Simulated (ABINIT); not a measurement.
# Run report: MnS, phonon calculation (part 1 of 4)

MnS (2 atoms in the cell), computed with Kohn-Sham DFT of a periodic cell, PBE with D2, DFT+U, unnamed-code PAW PBE default generated set, frozen core, spin-polarised (ABINIT 10.8.3).

The structure derives from a Materials Project entry.

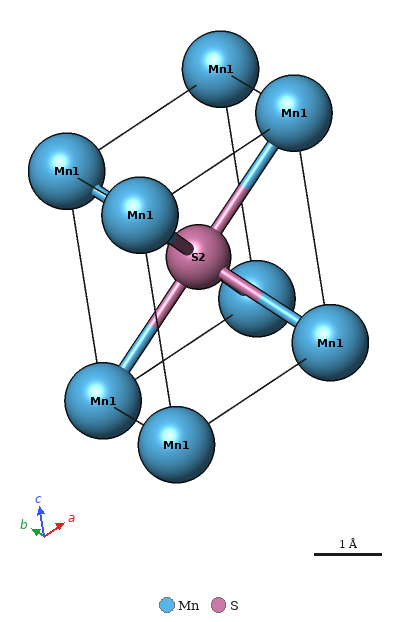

*The structure as given in the input (ball-and-stick view of the cell of the calculation, seen slightly off an axis; atoms are numbered from 1 in the order of the input). An atom can appear more than once, as a periodic image.*

Near neighbours in the periodic cell (some may lie outside the picture): Mn has 6 S at 2.58 Å; S has 6 Mn at 2.58 Å.

## The input
```
# Datasets
ndtset 2

# Pseudopotentials
pp_dirpath "./"
pseudos "Mn.GGA_PBE-dft.xml, S.GGA_PBE-dft.xml"

# Structure
acell 6.8894832164 6.8894832164 6.8894832164
rprim
     0.5019522026     0.2898022393     0.8148979374
    -0.5019522026     0.2898022393     0.8148979374
     0.0000000000    -0.5796044786     0.8148979374
ntypat 2
znucl 25 16
natom 2
typat 1 2
xred
            0.0            0.0            0.0
            1/2            1/2            1/2

# Plane-wave basis
ecut 15.4
pawecutdg 30.8
pawxcdev 0

# k points
ngkpt 8 8 8
nshiftk 1
shiftk 0.0 0.0 0.0

# Exchange and correlation
ixc 11
vdw_xc 5

# Bands and occupations
nband 20
occopt 3
tsmear 0.00073499

# Spin
nsppol 2
spinat
     0.0000000000     0.0000000000     4.0000000000
     0.0000000000     0.0000000000     0.0000000000

# DFT+U
usepawu 4
lpawu 2 -1
upawu 5.3 0.0 eV
jpawu 0.9 0.0 eV
dmatpuopt 3

# SCF cycle
nstep 80

# Output
prteig 0
prtebands 0
prtwf 0
prtden 0
prtpot 0

# Dataset 1: ground state
kptopt1 1
tolvrs1 1.0e-11
prtwf1 1
tolwfr1 1.0e-14
nbdbuf1 4
nline1 6

# Dataset 2: response at q = 0 to atomic displacements
rfphon2 1
rfatpol2 1 2
rfdir2 1 1 1
getwfk2 1
kptopt2 2
nqpt2 1
qpt2 0.0 0.0 0.0
tolvrs2 1.0e-6
```

## File mrgddb.in
```
merged_DDB
MnS
2
runo_DS1_DDB
runo_DS2_DDB
```

## File anaddb.abi
```
ddb_filepath "merged_DDB"
output_file "anaddb.abo"
outdata_prefix "ana"
asr 1
chneut 0
dipdip 0
dieflag 0
enunit 0
eivec 1
nph1l 1
qph1l 0.0 0.0 0.0 1.0
```

Run on 1 thread of Intel Xeon (Sapphire Rapids), 16 GiB of memory available, shared host.

Command:
```bash
abinit run.abi > log 2>&1
mrgddb < mrgddb.in > mrgddb.log 2>&1
anaddb anaddb.abi > anaddb.log 2>&1
```

## Output
```
.Version 10.8.3 of ABINIT
 DATASET    1 : space group R-3 m (#166); Bravais hR (rhombohedral)
================================================================================
 Values of the parameters that define the memory need for DATASET  1.
     intxc =       0    ionmov =       0      iscf =      17    lmnmax =      31
     lnmax =       9     mgfft =      27  mpssoang =       4    mqgrid =    3001
     natom =       2  nloc_mem =       2    nspden =       2   nspinor =       1
    nsppol =       2      nsym =      12    n1xccc =       1    ntypat =       2
    occopt =       3   xclevel =       2
       mpw =         684          nfft =       19683          nkpt =          65
 PAW method is used; the additional fine FFT grid is defined by:
   mgfftf=        36    nfftf =     46656
================================================================================
================================================================================

 DATASET    2 : space group R-3 m (#166); Bravais hR (rhombohedral)
================================================================================
 Values of the parameters that define the memory need for DATASET  2 (RF).
     intxc =       0      iscf =       7    lmnmax =      31     lnmax =       9
     mgfft =      27  mpssoang =       4    mqgrid =    3001     natom =       2
  nloc_mem =       2    nspden =       2   nspinor =       1    nsppol =       2
      nsym =      12    n1xccc =       1    ntypat =       2    occopt =       3
   xclevel =       2
      nfft =       19683          nkpt =         260
================================================================================
================================================================================

--------------------------------------------------------------------------------
------------- Echo of variables that govern the present computation ------------
--------------------------------------------------------------------------------
 -outvars: echo values of preprocessed input variables --------
            acell      6.8894832164E+00  6.8894832164E+00  6.8894832164E+00 Bohr
              amu      5.49380500E+01  3.20660000E+01
        dmatpuopt           3
             ecut      1.54000000E+01 Hartree
           getwfk1          0
           getwfk2          1
             iscf1         17
             iscf2          7
                       outvar_i_n : Printing only first  50 k-points.
              ixc          11
           jdtset        1    2
            jpawu      3.30743900E-02  0.00000000E+00 Hartree
                       outvar_i_n : Printing only first  50 k-points.
           kptopt1          1
           kptopt2          2
         kptrlatt        8    0    0      0    8    0      0    0    8
          kptrlen      5.51158657E+01
            lpawu           2      -1
            natom           2
            nband1         20
            nband2         20
           nbdbuf1          4
           nbdbuf2          2
           ndtset           2
            ngfft          27      27      27
          ngfftdg          36      36      36
             nkpt1         65
             nkpt2        260
            nline1          6
            nline2          4
             nqpt1          0
             nqpt2          1
           nspden           2
           nsppol           2
            nstep          80
             nsym          12
           ntypat           2
                       prtocc : prtvol=0, do not print more k-points.
                       1.000000  1.000000  1.000000  1.000000  1.000000  1.000000
                       1.000000  1.000000  1.000000  1.000000  1.000000  0.000000
                       0.000000  0.000000  0.000000  0.000000  0.000000  0.000000
                       0.000000  0.000000
                       1.000000  1.000000  1.000000  1.000000  1.000000  1.000000
                       1.000000  1.000000  1.000000  1.000000  1.000000  0.000000
                       0.000000  0.000000  0.000000  0.000000  0.000000  0.000000
                       0.000000  0.000000
                       1.000000  1.000000  1.000000  1.000000  1.000000  1.000000
                       1.000000  1.000000  1.000000  1.000000  1.000000  0.000000
                       0.000000  0.000000  0.000000  0.000000  0.000000  0.000000
                       0.000000  0.000000
                       1.000000  1.000000  1.000000  1.000000  1.000000  1.000000
                       1.000000  1.000000  1.000000  1.000000  1.000000  0.000000
                       0.000000  0.000000  0.000000  0.000000  0.000000  0.000000
                       0.000000  0.000000
                       1.000000  1.000000  1.000000  1.000000  1.000000  1.000000
                       1.000000  1.000000  1.000000  1.000000  1.000000  0.000000
                       0.000000  0.000000  0.000000  0.000000  0.000000  0.000000
                       0.000000  0.000000
                       1.000000  1.000000  1.000000  1.000000  1.000000  1.000000
                       1.000000  1.000000  1.000000  1.000000  1.000000  0.000000
                       0.000000  0.000000  0.000000  0.000000  0.000000  0.000000
                       0.000000  0.000000
                       1.000000  1.000000  1.000000  1.000000  1.000000  1.000000
                       1.000000  1.000000  1.000000  1.000000  1.000000  0.000000
                       0.000000  0.000000  0.000000  0.000000  0.000000  0.000000
                       0.000000  0.000000
                       1.000000  1.000000  1.000000  1.000000  1.000000  1.000000
                       1.000000  1.000000  1.000000  1.000000  1.000000  0.000000
                       0.000000  0.000000  0.000000  0.000000  0.000000  0.000000
                       0.000000  0.000000
                       1.000000  1.000000  1.000000  1.000000  1.000000  1.000000
                       1.000000  1.000000  1.000000  1.000000  1.000000  0.000000
                       0.000000  0.000000  0.000000  0.000000  0.000000  0.000000
                       0.000000  0.000000
                       1.000000  1.000000  1.000000  1.000000  1.000000  1.000000
                       1.000000  1.000000  1.000000  1.000000  1.000000  0.000000
                       0.000000  0.000000  0.000000  0.000000  0.000000  0.000000
                       0.000000  0.000000
                       1.000000  1.000000  1.000000  1.000000  1.000000  1.000000
                       1.000000  1.000000  1.000000  1.000000  1.000000  0.000000
                       0.000000  0.000000  0.000000  0.000000  0.000000  0.000000
                       0.000000  0.000000
                       1.000000  1.000000  1.000000  1.000000  1.000000  1.000000
                       1.000000  1.000000  1.000000  1.000000  1.000000  0.000000
                       0.000000  0.000000  0.000000  0.000000  0.000000  0.000000
                       0.000000  0.000000
                       1.000000  1.000000  1.000000  1.000000  1.000000  1.000000
                       1.000000  1.000000  1.000000  1.000000  1.000000  0.000000
                       0.000000  0.000000  0.000000  0.000000  0.000000  0.000000
                       0.000000  0.000000
                       1.000000  1.000000  1.000000  1.000000  1.000000  1.000000
                       1.000000  1.000000  1.000000  1.000000  1.000000  0.000000
                       0.000000  0.000000  0.000000  0.000000  0.000000  0.000000
                       0.000000  0.000000
                       1.000000  1.000000  1.000000  1.000000  1.000000  1.000000
                       1.000000  1.000000  1.000000  1.000000  1.000000  0.000000
                       0.000000  0.000000  0.000000  0.000000  0.000000  0.000000
                       0.000000  0.000000
                       1.000000  1.000000  1.000000  1.000000  1.000000  1.000000
                       1.000000  1.000000  1.000000  1.000000  0.000000  0.000000
                       0.000000  0.000000  0.000000  0.000000  0.000000  0.000000
                       0.000000  0.000000
                       1.000000  1.000000  1.000000  1.000000  1.000000  1.000000
                       1.000000  1.000000  1.000000  1.000000  0.000000  0.000000
                       0.000000  0.000000  0.000000  0.000000  0.000000  0.000000
                       0.000000  0.000000
                       1.000000  1.000000  1.000000  1.000000  1.000000  1.000000
                       1.000000  1.000000  1.000000  1.000000  0.000000  0.000000
                       0.000000  0.000000  0.000000  0.000000  0.000000  0.000000
                       0.000000  0.000000
                       1.000000  1.000000  1.000000  1.000000  1.000000  1.000000
                       1.000000  1.000000  1.000000  1.000000  0.000000  0.000000
                       0.000000  0.000000  0.000000  0.000000  0.000000  0.000000
                       0.000000  0.000000
                       1.000000  1.000000  1.000000  1.000000  1.000000  1.000000
                       1.000000  1.000000  1.000000  1.000000  0.000000  0.000000
                       0.000000  0.000000  0.000000  0.000000  0.000000  0.000000
                       0.000000  0.000000
                       1.000000  1.000000  1.000000  1.000000  1.000000  1.000000
                       1.000000  1.000000  1.000000  1.000000  0.000000  0.000000
                       0.000000  0.000000  0.000000  0.000000  0.000000  0.000000
                       0.000000  0.000000
                       1.000000  1.000000  1.000000  1.000000  1.000000  1.000000
                       1.000000  1.000000  1.000000  1.000000  0.000000  0.000000
                       0.000000  0.000000  0.000000  0.000000  0.000000  0.000000
                       0.000000  0.000000
                       1.000000  1.000000  1.000000  1.000000  1.000000  1.000000
                       1.000000  1.000000  1.000000  1.000000  0.000000  0.000000
                       0.000000  0.000000  0.000000  0.000000  0.000000  0.000000
                       0.000000  0.000000
                       1.000000  1.000000  1.000000  1.000000  1.000000  1.000000
                       1.000000  1.000000  1.000000  1.000000  0.000000  0.000000
                       0.000000  0.000000  0.000000  0.000000  0.000000  0.000000
                       0.000000  0.000000
                       1.000000  1.000000  1.000000  1.000000  1.000000  1.000000
                       1.000000  1.000000  1.000000  1.000000  0.000000  0.000000
                       0.000000  0.000000  0.000000  0.000000  0.000000  0.000000
                       0.000000  0.000000
                       1.000000  1.000000  1.000000  1.000000  1.000000  1.000000
                       1.000000  1.000000  1.000000  1.000000  0.000000  0.000000
                       0.000000  0.000000  0.000000  0.000000  0.000000  0.000000
                       0.000000  0.000000
                       1.000000  1.000000  1.000000  1.000000  1.000000  1.000000
                       1.000000  1.000000  1.000000  1.000000  0.000000  0.000000
                       0.000000  0.000000  0.000000  0.000000  0.000000  0.000000
                       0.000000  0.000000
                       1.000000  1.000000  1.000000  1.000000  1.000000  1.000000
                       1.000000  1.000000  1.000000  1.000000  0.000000  0.000000
                       0.000000  0.000000  0.000000  0.000000  0.000000  0.000000
                       0.000000  0.000000
                       1.000000  1.000000  1.000000  1.000000  1.000000  1.000000
                       1.000000  1.000000  1.000000  1.000000  0.000000  0.000000
                       0.000000  0.000000  0.000000  0.000000  0.000000  0.000000
                       0.000000  0.000000
                       1.000000  1.000000  1.000000  1.000000  1.000000  1.000000
                       1.000000  1.000000  1.000000  1.000000  0.000000  0.000000
                       0.000000  0.000000  0.000000  0.000000  0.000000  0.000000
                       0.000000  0.000000
                       1.000000  1.000000  1.000000  1.000000  1.000000  1.000000
                       1.000000  1.000000  1.000000  1.000000  0.000000  0.000000
                       0.000000  0.000000  0.000000  0.000000  0.000000  0.000000
                       0.000000  0.000000
                       1.000000  1.000000  1.000000  1.000000  1.000000  1.000000
                       1.000000  1.000000  1.000000  1.000000  0.000000  0.000000
                       0.000000  0.000000  0.000000  0.000000  0.000000  0.000000
                       0.000000  0.000000
                       1.000000  1.000000  1.000000  1.000000  1.000000  1.000000
                       1.000000  1.000000  1.000000  1.000000  0.000000  0.000000
                       0.000000  0.000000  0.000000  0.000000  0.000000  0.000000
                       0.000000  0.000000
                       1.000000  1.000000  1.000000  1.000000  1.000000  1.000000
                       1.000000  1.000000  1.000000  1.000000  0.000000  0.000000
                       0.000000  0.000000  0.000000  0.000000  0.000000  0.000000
                       0.000000  0.000000
                       1.000000  1.000000  1.000000  1.000000  1.000000  1.000000
                       1.000000  1.000000  1.000000  1.000000  0.000000  0.000000
                       0.000000  0.000000  0.000000  0.000000  0.000000  0.000000
                       0.000000  0.000000
                       1.000000  1.000000  1.000000  1.000000  1.000000  1.000000
                       1.000000  1.000000  1.000000  1.000000  0.000000  0.000000
                       0.000000  0.000000  0.000000  0.000000  0.000000  0.000000
                       0.000000  0.000000
                       1.000000  1.000000  1.000000  1.000000  1.000000  1.000000
                       1.000000  1.000000  1.000000  1.000000  0.000000  0.000000
                       0.000000  0.000000  0.000000  0.000000  0.000000  0.000000
                       0.000000  0.000000
                       1.000000  1.000000  1.000000  1.000000  1.000000  1.000000
                       1.000000  1.000000  1.000000  1.000000  0.000000  0.000000
                       0.000000  0.000000  0.000000  0.000000  0.000000  0.000000
                       0.000000  0.000000
                       1.000000  1.000000  1.000000  1.000000  1.000000  1.000000
                       1.000000  1.000000  1.000000  1.000000  0.000000  0.000000
                       0.000000  0.000000  0.000000  0.000000  0.000000  0.000000
                       0.000000  0.000000
                       1.000000  1.000000  1.000000  1.000000  1.000000  1.000000
                       1.000000  1.000000  1.000000  1.000000  0.000000  0.000000
                       0.000000  0.000000  0.000000  0.000000  0.000000  0.000000
                       0.000000  0.000000
                       1.000000  1.000000  1.000000  1.000000  1.000000  1.000000
                       1.000000  1.000000  1.000000  1.000000  0.000000  0.000000
                       0.000000  0.000000  0.000000  0.000000  0.000000  0.000000
                       0.000000  0.000000
                       1.000000  1.000000  1.000000  1.000000  1.000000  1.000000
                       1.000000  1.000000  1.000000  1.000000  0.000000  0.000000
                       0.000000  0.000000  0.000000  0.000000  0.000000  0.000000
                       0.000000  0.000000
                       1.000000  1.000000  1.000000  1.000000  1.000000  1.000000
                       1.000000  1.000000  1.000000  1.000000  0.000000  0.000000
                       0.000000  0.000000  0.000000  0.000000  0.000000  0.000000
                       0.000000  0.000000
                       1.000000  1.000000  1.000000  1.000000  1.000000  1.000000
                       1.000000  1.000000  1.000000  1.000000  0.000000  0.000000
                       0.000000  0.000000  0.000000  0.000000  0.000000  0.000000
                       0.000000  0.000000
                       1.000000  1.000000  1.000000  1.000000  1.000000  1.000000
                       1.000000  1.000000  1.000000  1.000000  0.000000  0.000000
                       0.000000  0.000000  0.000000  0.000000  0.000000  0.000000
                       0.000000  0.000000
                       1.000000  1.000000  1.000000  1.000000  1.000000  1.000000
                       1.000000  1.000000  1.000000  1.000000  0.000000  0.000000
                       0.000000  0.000000  0.000000  0.000000  0.000000  0.000000
                       0.000000  0.000000
                       1.000000  1.000000  1.000000  1.000000  1.000000  1.000000
                       1.000000  1.000000  1.000000  1.000000  0.000000  0.000000
                       0.000000  0.000000  0.000000  0.000000  0.000000  0.000000
                       0.000000  0.000000
                       1.000000  1.000000  1.000000  1.000000  1.000000  1.000000
                       1.000000  1.000000  1.000000  1.000000  0.000000  0.000000
                       0.000000  0.000000  0.000000  0.000000  0.000000  0.000000
                       0.000000  0.000000
                       1.000000  1.000000  1.000000  1.000000  1.000000  1.000000
                       1.000000  1.000000  1.000000  1.000000  0.000000  0.000000
                       0.000000  0.000000  0.000000  0.000000  0.000000  0.000000
                       0.000000  0.000000
                       1.000000  1.000000  1.000000  1.000000  1.000000  1.000000
                       1.000000  1.000000  1.000000  1.000000  0.000000  0.000000
                       0.000000  0.000000  0.000000  0.000000  0.000000  0.000000
                       0.000000  0.000000
                       prtocc : prtvol=0, do not print more k-points.
                       prtocc : prtvol=0, do not print more k-points.
                       1.000000  1.000000  1.000000  1.000000  1.000000  1.000000
                       1.000000  1.000000  1.000000  1.000000  1.000000  0.000000
                       0.000000  0.000000  0.000000  0.000000  0.000000  0.000000
```

Timing: the PBE+D2+U phonon run behind this took 11 min on one thread of Intel Xeon Platinum 8488C (Sapphire Rapids). The machine was shared with other jobs, which can slow a run.
